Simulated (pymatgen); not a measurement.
# Reading strain from powder lines: Cr₂Se₃

Cr₂Se₃, trigonal, space group P3̄1c (No. 163); a = 6.336 Å and c = 11.773 Å (computed by DFT). Kinematic patterns for X-rays of 0.7749 Å, computed for this cell and for copies with all axes scaled by +0.5 % and +1.0 %.

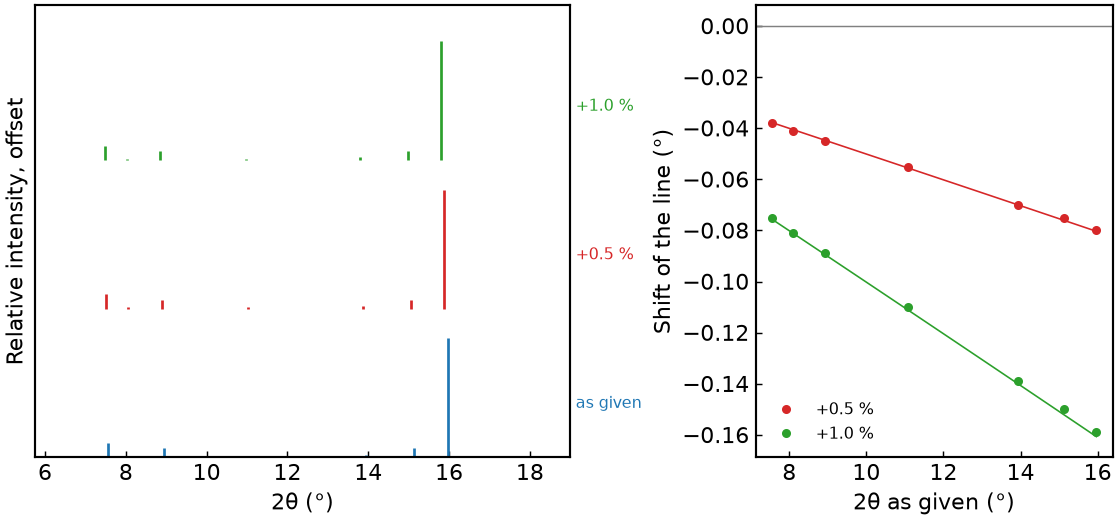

When every axis grows by 1.0 %, (002) at 7.55° moves by −0.08° and (21̄2) at 15.97° by −0.16°. Differentiating Bragg's law gives Δ(2θ) = −2 tan θ · Δd/d (the curves on the right), so the same strain shifts lines at high angles most. That's why lattice constants are best taken from them. Whether Cr₂Se₃ takes this structure at room conditions isn't tested here.

Measured cost of the runs behind these results (pymatgen, X-ray powder pattern, Cr2Se3): 3 runs, 1.4 s each, on 1 thread of Arm Neoverse V1, shared host.
